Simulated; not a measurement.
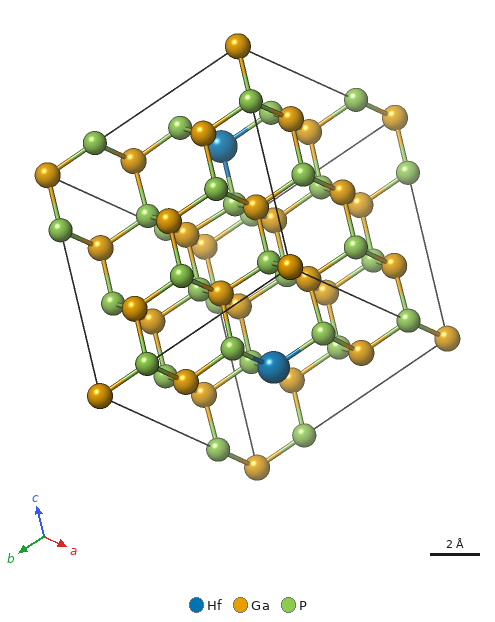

Figure 1. The input geometry (ball-and-stick view of the cell of the calculation, seen at an oblique angle). Near neighbours in the crystal (not all of them lie inside the picture): Hf has 4 P at 2.49 Å; Ga has 4 P at 2.37 to 2.38 Å; P has 3 Ga at 2.38 Å and 1 Hf at 2.49 Å; P has 4 Ga at 2.37 to 2.38 Å.

## Single-point calculation, with input and output: HfGa15P16 (part 1 of 2)

The run: single-point calculation of HfGa15P16 (defect cell, 32 atoms in the cell). Method and program: DFT, PBE, plane waves, PAW, spin-polarised.

The structure derives from a Materials Project entry.

Input file:
```yaml
crystal:
  lattice:
    - [-5.5051169769, 5.5051169769, 5.5051169769]
    - [5.5051169769, -5.5051169769, 5.5051169769]
    - [5.5051169769, 5.5051169769, -5.5051169769]
  atoms:
    - { symbol: Hf, position: [0.5, 0.5, 0.0], spin: 0.2 }
    - { symbol: Ga, position: [0.5, 0.7528459033, 0.7477293269] }
    - { symbol: Ga, position: [0.5, 0.0, 0.5] }
    - { symbol: Ga, position: [0.7528459033, 0.2477293269, 0.0] }
    - { symbol: Ga, position: [0.5, 0.2477293269, 0.2528459033] }
    - { symbol: Ga, position: [0.7528459033, 0.5, 0.7477293269] }
    - { symbol: Ga, position: [0.7522706731, 0.7522706731, 0.5051165764] }
    - { symbol: Ga, position: [0.0, 0.0, 0.0] }
    - { symbol: Ga, position: [0.7522706731, 0.0051165764, 0.2522706731] }
    - { symbol: Ga, position: [-0.0051165764, 0.2471540967, 0.7471540967] }
    - { symbol: Ga, position: [0.0, 0.5, 0.5] }
    - { symbol: Ga, position: [0.2477293269, 0.7528459033, 0.0] }
    - { symbol: Ga, position: [0.0051165764, 0.7522706731, 0.2522706731] }
    - { symbol: Ga, position: [0.2471540967, -0.0051165764, 0.7471540967] }
    - { symbol: Ga, position: [0.2471540967, 0.2471540967, 0.4948834236] }
    - { symbol: Ga, position: [0.2477293269, 0.5, 0.2528459033] }
    - { symbol: P, position: [0.2383742832, 0.5, 0.0], spin: 0.2 }
    - { symbol: P, position: [0.24900972, 0.7478088757, 0.74900972] }
    - { symbol: P, position: [0.2521911243, 0.0012008443, 0.5012008443] }
    - { symbol: P, position: [0.5, 0.2383742832, 0.0], spin: 0.2 }
    - { symbol: P, position: [0.24900972, 0.24900972, 0.2478088757] }
    - { symbol: P, position: [0.5, 0.5, 0.7383742832], spin: 0.2 }
    - { symbol: P, position: [0.5, 0.75099028, 0.4987991557] }
    - { symbol: P, position: [0.75099028, -0.0012008443, 0.0] }
    - { symbol: P, position: [0.5, -0.0012008443, 0.25099028] }
    - { symbol: P, position: [0.7478088757, 0.24900972, 0.74900972] }
    - { symbol: P, position: [0.75099028, 0.5, 0.4987991557] }
    - { symbol: P, position: [-0.0012008443, 0.75099028, 0.0] }
    - { symbol: P, position: [0.7616257168, 0.7616257168, 0.2616257168], spin: 0.2 }
    - { symbol: P, position: [0.0012008443, 0.0012008443, 0.7521911243] }
    - { symbol: P, position: [0.0012008443, 0.2521911243, 0.5012008443] }
    - { symbol: P, position: [-0.0012008443, 0.5, 0.25099028] }
  host:
    lattice:
      - [0.0, 2.7525584885, 2.7525584885]
      - [2.7525584885, 0.0, 2.7525584885]
      - [2.7525584885, 2.7525584885, 0.0]
    atoms:
      - { symbol: Ga, position: [0.0, 0.0, 0.0] }
      - { symbol: P, position: [0.25, 0.25, 0.25] }
basis:
  ecutwfc: 420
  xc_grid: 2
kpoints:
  mp_grid: { grid: [2, 2, 2], shift: [0.5, 0.5, 0.5] }
hamiltonian:
  xc: pbe
scf:
  occupations: { method: gaussian, width: 0.02 }
  lower_state_search: "off"
output:
  forces: true
  eigenvalues: true
magnetization:
  spin_polarized: true
```

Command:
```bash
dft run input.yaml --threads 8 --pin off --max-ram 16384MiB --backend cpu --events-out ev --progress --plain --runs-dir out
```

Log:
```
Engine: dft, aarch64-unknown-linux-gnu
Pseudopotentials: kind: paw
Pseudopotential: Hf, paw, valence charge 26, recommended cutoff 420 eV (normal), Hf.paw
Pseudopotential: Ga, paw, valence charge 13, recommended cutoff 420 eV (normal), Ga.paw
Pseudopotential: P, paw, valence charge 5, recommended cutoff 420 eV (normal), P.paw
Functional definition: PBE
  parameter kappa = 0.804
  parameter beta = 0.06672455060314922
  exchange = pbe_x(kappa = kappa, mu = beta*pi^2/3)
  correlation = pbe_c(beta = beta)
Crystal: 32 atoms, lattice volume = 667.359 Å³
Basis set: ecut = 420 eV, 13067 PW (Γ), exchange–correlation on 128×128×128 points (8 copies of the dense FFT grid, shifted against one another)
Bands: 183, of which v1, the nominal top of the filled ones, is band 151 counted from 1 (150 counted from 0)
Symmetry: 24 space group operations
Space group: I-43m (ITA 217), of the structure as read, at distance tolerance 8.7e-5 Å
Magnetic group: BNS 217.78 (UNI 1580), of the structure as read, at distance tolerance 8.7e-5 Å
k-points: 2 of 8 (time reversal used)
Non-local potential: Hf, projectors of the file, l = 0: 3, l = 1: 2, l = 2: 2, l = 3: 3
Non-local potential: Ga, projectors of the file, l = 0: 2, l = 1: 2, l = 2: 3, l = 3: 1
Non-local potential: P, projectors of the file, l = 0: 2, l = 1: 2, l = 2: 2
PAW form: soft (Blöchl's): semilocal exchange-correlation on the pseudo side does not see the compensation charge
PAW one-centre angular grid: Hf, 590 points (default); XC on 64 Gauss nodes
PAW one-centre angular grid: Ga, 590 points (default); XC on 64 Gauss nodes
PAW one-centre angular grid: P, 110 points (default); XC on 64 Gauss nodes
Initial density: superposition of atomic densities (chi_scale 0.1, normalization cell, long waves kept (reshape's long-wave potential 0.21 eV rms))
Starting moments: Σ|m| = 1 μB on 5 of 32 sites
Initial wavefunctions: pseudopotential atomic-orbital guess
Functional: x = pbe(κ = 0.804, μ = 0.2195149727645171), c = pbe(β = 0.06672455060314922)
SCF iter   1: F=—  HF=-84584.960591 eV  |F-HF|=—  |Δ(HF+E_count)|=         —  Δρ=3.49e-2 (↑3.16e-2 ↓3.49e-2)  dr2=1.19e2  dr2_m=5.45e-2  M=0.195 μB ∫|m|=0.240 μB  β_m=0.30  ethr=3.10e-3  ⟨swp⟩=7.0  Hψ=2940  notcnv=0  defer=6
preconditioner: auto → Resta (q_TF=auto, 2.389 Å⁻¹)  ε∞=4.7  [insulator: Δε(μ)=0.051 eV  Ē_g=12.853 eV  σ=0.020 eV  W_gap=0.54  n_scr=140 (ndim 8)  ℏωp=24.6 eV  f_vac=0.000  D(μ)=36.11/eV (n_scr^D=368)  ε∞_Penn≈4.7]
spin=Collinear: Resta preconditioning applied to the charge; magnetization (m = ρ↑ − ρ↓) channel mixes plain (no charge-response kernel on spin).
SCF iter   2: F=—  HF=-84572.827192 eV  |F-HF|=—  |Δ(HF+E_count)|=    1.21e1  Δρ=1.80e-2 (↑1.69e-2 ↓1.80e-2)  dr2=1.02e1  dr2_m=3.09e-2  M=0.887 μB ∫|m|=0.897 μB  β_m=0.30  ethr=3.10e-3  ⟨swp⟩=4.0  Hψ=1529  notcnv=0  defer=102
SCF iter   3: F=—  HF=-84571.046537 eV  |F-HF|=—  |Δ(HF+E_count)|=    1.78e0  Δρ=1.26e-2 (↑1.17e-2 ↓1.26e-2)  dr2=4.33e0  dr2_m=2.05e-2  M=1.000 μB ∫|m|=1.013 μB  β_m=0.30  ethr=3.10e-3  ⟨swp⟩=2.0  Hψ=1158  notcnv=0  defer=102
SCF iter   4: F=—  HF=-84570.259889 eV  |F-HF|=—  |Δ(HF+E_count)|=   7.87e-1  Δρ=3.64e-3 (↑3.58e-3 ↓3.64e-3)  dr2=3.59e-1  dr2_m=8.67e-3  M=1.000 μB ∫|m|=1.015 μB  β_m=0.30  ethr=1.44e-3  ⟨swp⟩=3.5  Hψ=1401  notcnv=0  defer=102
SCF iter   5: F=—  HF=-84570.272332 eV  |F-HF|=—  |Δ(HF+E_count)|=   1.24e-2  Δρ=2.05e-3 (↑2.05e-3 ↓1.42e-3)  dr2=5.64e-2  dr2_m=6.05e-3  M=1.000 μB ∫|m|=1.018 μB  β_m=0.30  ethr=1.19e-4  ⟨swp⟩=3.0  Hψ=1389  notcnv=0  defer=102
SCF iter   6: F=—  HF=-84570.288763 eV  |F-HF|=—  |Δ(HF+E_count)|=   1.64e-2  Δρ=1.37e-3 (↑1.37e-3 ↓7.70e-4)  dr2=2.16e-2  dr2_m=4.29e-3  M=1.000 μB ∫|m|=1.022 μB  β_m=0.30  ethr=1.87e-5  ⟨swp⟩=2.5  Hψ=1262  notcnv=0  defer=102
SCF iter   7: F=—  HF=-84570.297339 eV  |F-HF|=—  |Δ(HF+E_count)|=   8.58e-3  Δρ=8.11e-4 (↑8.11e-4 ↓6.98e-4)  dr2=5.18e-3  dr2_m=2.44e-3  M=1.000 μB ∫|m|=1.028 μB  β_m=0.30  ethr=7.17e-6  ⟨swp⟩=2.0  Hψ=1260  notcnv=0  defer=102
SCF iter   8: F=—  HF=-84570.302556 eV  |F-HF|=—  |Δ(HF+E_count)|=   5.22e-3  Δρ=5.39e-4 (↑4.48e-4 ↓5.39e-4)  dr2=2.05e-3  dr2_m=1.30e-3  M=1.000 μB ∫|m|=1.035 μB  β_m=0.30  ethr=1.72e-6  ⟨swp⟩=3.0  Hψ=1267  notcnv=0  defer=102
Mixer restart at iter 8: flushing history
spin-set hold released at iteration 8 (site moments contracting): the magnetisation degrees of freedom join the quasi-Newton model from the next iteration; the mixer history was flushed
SCF iter   9: F=—  HF=-84570.303947 eV  |F-HF|=—  |Δ(HF+E_count)|=   1.39e-3  Δρ=4.05e-4 (↑3.88e-4 ↓4.05e-4)  dr2=3.28e-4  dr2_m=8.73e-4  M=1.000 μB ∫|m|=1.043 μB  β_m=0.56  ethr=6.80e-7  ⟨swp⟩=2.5  Hψ=1070  notcnv=0  defer=102
SCF iter  10: F=—  HF=-84570.306162 eV  |F-HF|=—  |Δ(HF+E_count)|=   2.22e-3  Δρ=2.05e-4 (↑2.05e-4 ↓1.87e-4)  dr2=1.07e-4  dr2_m=2.13e-4  M=1.000 μB ∫|m|=1.061 μB  β_m=0.78  ethr=1.09e-7  ⟨swp⟩=3.5  Hψ=1347  notcnv=0  defer=102
SCF iter  11: F=—  HF=-84570.306978 eV  |F-HF|=—  |Δ(HF+E_count)|=   8.16e-4  Δρ=4.32e-5 (↑4.32e-5 ↓2.80e-5)  dr2=3.14e-5  dr2_m=3.08e-6  M=1.000 μB ∫|m|=1.080 μB  β_m=0.65  ethr=3.56e-8  ⟨swp⟩=3.5  Hψ=1677  notcnv=0  defer=102
SCF iter  12: F=—  HF=-84570.307192 eV  |F-HF|=—  |Δ(HF+E_count)|=   2.14e-4  Δρ=2.09e-5 (↑1.59e-5 ↓2.09e-5)  dr2=6.42e-6  dr2_m=8.15e-7  M=1.000 μB ∫|m|=1.081 μB  β_m=0.82  ethr=1.04e-8  ⟨swp⟩=3.0  Hψ=1369  notcnv=0  defer=102
SCF iter  13: F=—  HF=-84570.307199 eV  |F-HF|=—  |Δ(HF+E_count)|=   6.98e-6  Δρ=3.68e-6 (↑3.57e-6 ↓3.68e-6)  dr2=3.46e-7  dr2_m=7.14e-9  M=1.000 μB ∫|m|=1.082 μB  β_m=0.80  ethr=2.13e-9  ⟨swp⟩=2.0  Hψ=1229  notcnv=0  defer=102
SCF iter  14: F=—  HF=-84570.307200 eV  |F-HF|=—  |Δ(HF+E_count)|=   2.34e-7  Δρ=2.41e-6 (↑2.41e-6 ↓2.37e-6)  dr2=1.39e-7  dr2_m=7.41e-9  M=1.000 μB ∫|m|=1.082 μB  β_m=0.74  ethr=3.32e-11  ⟨swp⟩=14.8  Hψ=4253  notcnv=0
iter 15 did not close the SCF: its close was put off for a magnetic moment that had not settled (scf_convergence_deferred on its scf_iter line)
SCF iter  15: F=-84570.307200 eV  HF=-84570.307200 eV  |F-HF|=1.46e-8  |Δ(HF+E_count)|=   3.01e-8  Δρ=9.37e-7 (↑9.37e-7 ↓8.19e-7)  dr2=1.91e-8  dr2_m=2.11e-9  M=1.000 μB ∫|m|=1.082 μB  β_m=0.87  ethr=3.32e-11  ⟨swp⟩=3.8  Hψ=1995  notcnv=0
SCF iter  16: F=-84570.307200 eV  HF=-84570.307200 eV  |F-HF|=6.55e-10  |Δ(HF+E_count)|=   2.62e-8  Δρ=2.54e-7 (↑2.54e-7 ↓1.71e-7)  dr2=1.58e-9  dr2_m=1.15e-10  M=1.000 μB ∫|m|=1.082 μB  ethr=6.35e-12  ⟨swp⟩=1.5  Hψ=2036  notcnv=0
SCF 1 converged in 16 iterations: F = -84570.307200 eV  dr2 = 1.58e-9
  greatest PAW one-centre occupation: 0.998 electrons in one spin orbital (limit 2), on the Hf atom at site 0 (counted from 0), in its partial waves of l = 0
```

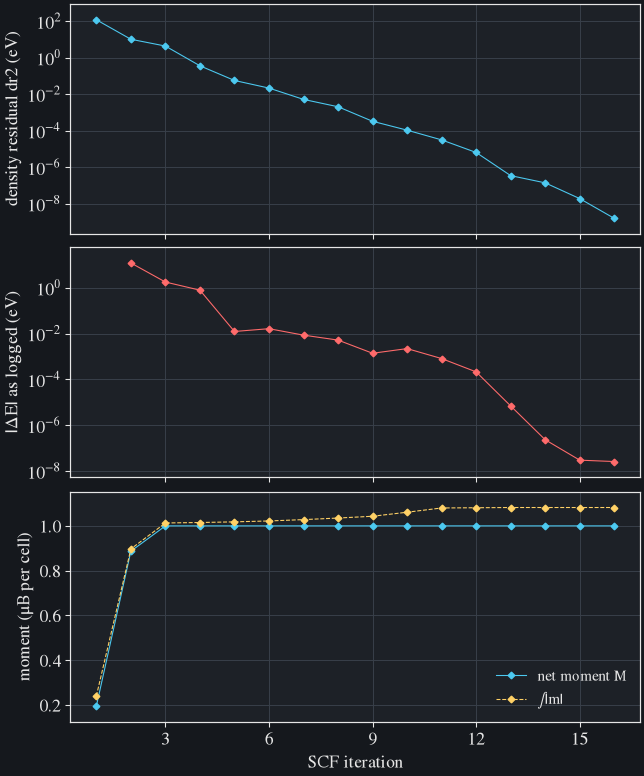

Figure 2. Convergence of the self-consistent field: density residual dr2, size of the energy change and magnetic moment against the SCF iteration. The residual falls at every step. The net moment goes from 0.2 to 1.0 μB per cell.

```
SCF converged after 16 iterations
Magnetization: 1.0000 μB (151.0000 up, 150.0000 down)
Absolute magnetization: 1.0713 μB (∫|ρ↑−ρ↓|, with the PAW one-centre terms)
Spin contamination: 0.0035 ħ² per cell (⟨S²⟩ above its minimum at these occupations)
Per-site moments (μB) at R_I (Å): [(0.23574096011114626, 1.0290383567032837), (0.007825460653767331, 0.9766950165056776), (0.002463600083759758, 0.9778522694210977), (0.007825460653767252, 0.9766950165056776), (0.00782546065376735, 0.9766950165056776), (0.007825460653767337, 0.9766950165056776), (0.007825460653767222, 0.9766950165056776), (0.002463600083759917, 0.9778522694210977), (0.007825460653767203, 0.9766950165056778), (0.00782546065376726, 0.9766950165056772), (0.0024636000837599103, 0.9778522694210977), (0.0078254606537673, 0.9766950165056776), (0.00782546065376725, 0.9766950165056778), (0.007825460653767267, 0.9766950165056772), (0.007825460653767219, 0.9766950165056775), (0.007825460653767406, 0.9766950165056776), (-0.002066615758521845, 0.982852391342343), (0.0038591128517244523, 0.9766950165056772), (0.0038591128517243543, 0.9766950165056778), (-0.0020666157585217068, 0.982852391342343), (0.003859112851724416, 0.9766950165056775), (-0.002066615758521975, 0.982852391342343), (0.003859112851724305, 0.9766950165056776), (0.003859112851724402, 0.9766950165056776), (0.003859112851724316, 0.9766950165056776), (0.003859112851724395, 0.9766950165056772), (0.003859112851724271, 0.9766950165056776), (0.003859112851724377, 0.9766950165056776), (-0.0020666157585218174, 0.9828523913423426), (0.003859112851724226, 0.9766950165056776), (0.0038591128517244024, 0.9766950165056778), (0.003859112851724254, 0.9766950165056776)]
Free energy (F): -84570.307200 eV
Harris-Foulkes:  -84570.307200 eV  (|F-HF|=6.55e-10)
Internal energy: -84570.302255 eV  (E = F + TS)
E sigma→0 (E₀):  -84570.304727 eV
Entropy (-TS):   -0.004944 eV (-0.155 meV/atom)
Fermi energy:    8.357490 eV
--- Per-component energies (eV) ---
  E_band       = -1124.214532
  E_kinetic    = 3282.647138
  E_local      = -40644.791630  (includes V_loc(G=0)·N_el)
  E_nonlocal   = 5672.494902
  E_hartree    = 18772.542398
  E_xc         = -2319.377138
  E_vxc        = -2107.087921  (∫ρ·V_xc dr)
  E_paw        = -45873.871059  (= ΣΔE_a)
  E_vpaw       = -4872.559791  (= ΣTr[D̂ρ^β])
  E_aug_tail   = -0.001345  (compensation charges beyond the density's cutoff)
  E_ewald      = -23459.945522
  E_smearing   = -0.004944  (= −TS)
  E_closure    = 0.000000  (closes the sum)
  Σ components = -84570.307200   (vs F -84570.307200, Δ=0.00e0)
```

Run time: the run behind this (32 atoms in its input) needed 32 s (wall time) on 8 threads of Arm Neoverse V1, with a peak memory of 2.5 GiB. The machine was shared, so the time is rough. The program was a development build.
